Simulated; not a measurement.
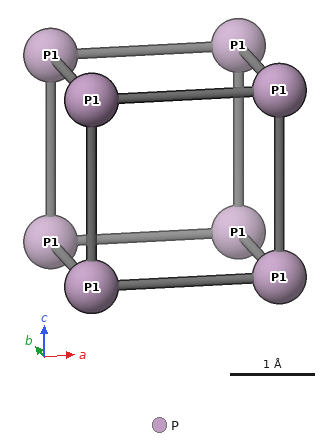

Fig. 1: The input geometry (ball-and-stick view of the cell of the calculation, seen slightly off an axis; atoms are numbered from 1 in the order of the input). Near neighbours in the crystal (not all of them lie inside the picture): P has 6 P at 2.31 Å.

**Single-point calculation, with input and output: P**

The run: single-point calculation of P (Pm-3m, 1 atom in the cell). Method and program: DFT, PBE, dispersion d3bj, plane waves, PAW, no spin polarisation.

The structure derives from an entry of the Crystallography Open Database. Figures and captions count atoms from 1; the log counts them from 0 in places.

## The input
```yaml
crystal:
  lattice:
    - [2.3068389268, 0.0, 0.0]
    - [0.0, 2.3068389268, 0.0]
    - [0.0, 0.0, 2.3069427507]
  atoms:
    - { symbol: P, position: [0.0, 0.0, 0.0] }
basis:
  ecutwfc: 420
kpoints:
  mp_grid: { grid: [18, 18, 18] }
hamiltonian:
  xc: pbe
  dispersion: d3bj
scf:
  occupations: { method: gaussian, width: 0.1 }
  initial_density: { chi_scale: 0.3 }
output:
  forces: true
  eigenvalues: true
  stress: true
```

Launch command:
```bash
dft run input.yaml --threads 1 --pin off --max-ram 2560MiB --backend cpu --events-out ev --progress --plain --runs-dir out
```

## Log
```
Warning: 32 symmetry operations that the atoms keep within the bar at which the run's group was sought (crystal.symmetry.tolerance 1.0e-5, or twice it) were not taken beside the 16 unitary ones that the detection took (of a slab, those that keep its plane). If the more symmetric cell is meant, write the vectors of crystal.lattice to more decimals, or, with the positions in fractional coordinates, give it by lengths and angles (which lays the cell in the standard orientation, to which the deck's other Cartesian keys then refer), with the lengths that are meant to be equal typed equal, the angles likewise, and each angle that the symmetry fixes typed at its exact value (of a frozen-density pass: in the run whose state it reads). The detection then takes those 32 too, where the atoms keep them as a group. The lattice (crystal.lattice as typed, or as saved on a frozen-density pass laid at its state's geometry) misses each of them by more than the tolerance, the farthest off changing a squared length by the fraction 9.0e-5. The run does not impose them: its cell is that one, or, where this deck is also told that its lattice was moved onto its group, that cell laid onto the operations that were taken. If the cell is strained on purpose, what lies past the tolerance is rightly left out.
Engine: dft, x86_64-unknown-linux-gnu
Pseudopotentials: kind: paw
Pseudopotential: P, paw, valence charge 5, recommended cutoff 420 eV (normal), P.paw
Functional definition: PBE
  parameter kappa = 0.804
  parameter beta = 0.06672455060314922
  exchange = pbe_x(kappa = kappa, mu = beta*pi^2/3)
  correlation = pbe_c(beta = beta)
Crystal: 1 atoms, lattice volume = 12.276 Å³
Basis set: ecut = 420 eV, 251 PW (Γ), exchange–correlation on 32×32×32 points (8 copies of the dense FFT grid, shifted against one another)
Bands: 7, of which v1, the nominal top of the filled ones, is band 3 counted from 1 (2 counted from 0)
Symmetry: 16 space group operations
Space group: P4/mmm (ITA 123), of the structure as read, at distance tolerance 2.3e-5 Å
k-points: 550 of 5832
Non-local potential: P, projectors of the file, l = 0: 2, l = 1: 2, l = 2: 2
PAW form: soft (Blöchl's): semilocal exchange-correlation on the pseudo side does not see the compensation charge
PAW one-centre angular grid: P, 110 points (default); XC on 64 Gauss nodes
Initial density: superposition of atomic densities (chi_scale 0.3, normalization cell)
Initial wavefunctions: pseudopotential atomic-orbital guess
Functional: x = pbe(κ = 0.804, μ = 0.2195149727645171), c = pbe(β = 0.06672455060314922)
SCF iter   1: F=—  HF=-755.973449 eV  |F-HF|=—  |Δ(HF+E_count)|=         —  Δρ=3.96e-2  dr2=1.10e-1  ethr=3.10e-3  ⟨swp⟩=5.8  Hψ=34325  notcnv=0
preconditioner: auto → none  [metal: Δε(μ)=0.008 eV  Ē_g=17.362 eV  σ=0.100 eV  W_gap=0.05  n_scr=0 (ndim 8)  ℏωp=23.7 eV  f_vac=0.000  D(μ)=0.31/eV (n_scr^D=0)]
SCF iter   2: F=—  HF=-755.968150 eV  |F-HF|=—  |Δ(HF+E_count)|=   5.30e-3  Δρ=1.96e-2  dr2=2.55e-2  ethr=2.20e-3  ⟨swp⟩=1.0  Hψ=8250  notcnv=0
SCF iter   3: F=—  HF=-755.967781 eV  |F-HF|=—  |Δ(HF+E_count)|=   3.68e-4  Δρ=5.92e-4  dr2=3.16e-5  ethr=5.09e-4  ⟨swp⟩=1.0  Hψ=3613  notcnv=0
SCF iter   4: F=—  HF=-755.967776 eV  |F-HF|=—  |Δ(HF+E_count)|=   5.20e-6  Δρ=8.81e-5  dr2=5.45e-7  ethr=6.32e-7  ⟨swp⟩=1.9  Hψ=4555  notcnv=0
SCF iter   5: F=-755.967777 eV  HF=-755.967777 eV  |F-HF|=6.85e-9  |Δ(HF+E_count)|=   5.27e-7  Δρ=1.39e-5  dr2=1.78e-8  ethr=2.00e-9  ⟨swp⟩=7.2  Hψ=21144  notcnv=0
SCF 1 converged in 5 iterations: F = -755.967777 eV  dr2 = 1.78e-8
  greatest PAW one-centre occupation: 0.796 electrons in one spin orbital (limit 2), on the P atom at site 0 (counted from 0), in its partial waves of l = 0
SCF converged after 5 iterations
Free energy (F): -755.967777 eV
Harris-Foulkes:  -755.967777 eV  (|F-HF|=6.85e-9)
Internal energy: -755.966245 eV  (E = F + TS)
E sigma→0 (E₀):  -755.967011 eV
Entropy (-TS):   -0.001531 eV (-1.531 meV/atom)
Fermi energy:    13.790346 eV
--- Per-component energies (eV) ---
  E_band       = 32.003150
  E_kinetic    = 76.467678
  E_local      = -15.127530  (includes V_loc(G=0)·N_el)
  E_nonlocal   = 33.655591
  E_hartree    = 4.372417
  E_xc         = -64.025689
  E_vxc        = -64.205038  (∫ρ·V_xc dr)
  E_paw        = -569.350538  (= ΣΔE_a)
  E_vpaw       = -7.532734  (= ΣTr[D̂ρ^β])
  E_aug_tail   = 0.000003  (compensation charges beyond the density's cutoff)
  E_ewald      = -221.382302
  E_disp       = -0.575876  (pairwise vdW)
  E_smearing   = -0.001531  (= −TS)
  E_closure    = -0.000000  (closes the sum)
  Σ components = -755.967777   (vs F -755.967777, Δ=0.00e0)
--- Forces (eV/Å), atoms counted from 1 ---
  atom   1  P     -0.00000000     0.00000000    -0.00000000
  max |Σ_I F_I| component: 3.70e-32 eV/Å
--- Stress (GPa, compression-positive) ---
       21.983252       0.000000       0.000000
        0.000000      21.983252       0.000000
        0.000000       0.000000      21.963472
  P = ⅓ Tr σ = 21.9767 GPa (219.767 kbar)
--- Band table (eV; the first three rows and the last of 550) ---
  k-point 0: bands = ["-4.4901", "19.8947", "19.8969", "19.8969", "20.3277", "20.3283", "30.3188"]
  k-point 1: bands = ["-4.4097", "17.8440", "19.9620", "19.9620", "20.3914", "22.2797", "30.5820"]
  k-point 2: bands = ["-4.1688", "15.5871", "20.1561", "20.1561", "20.5781", "24.2055", "31.3920"]
  k-point 549: bands = ["11.5109", "11.5109", "11.5119", "14.4154", "17.8952", "17.8959", "17.8959"]
```

## Key numbers

| quantity | value |
| --- | --- |
| outcome | converged |
| space group (tolerance 0.01 Å) | Pm-3m (221) |
| electrons treated | 5 |
| free energy | −755.9678 eV |
| Fermi energy | 13.790 eV |
| gap on the k-point mesh | none (metallic) |
| pressure | 21.98 GPa |
| largest force (length of the vector) | under 0.001 eV/Å |
| hardware | 1 thread of Intel Xeon @ 2.70GHz, 189 GiB of memory available, shared host |
| wall time | 3.4 s |
| peak memory | 0.34 GiB |

## Remarks

Settings chosen away from the usual ones: scf.initial_density.chi_scale set to 0.3. The program warns: near-symmetries of the structure were not used. The cell is under a pressure of 22 GPa at this level, so it is not at its equilibrium volume.
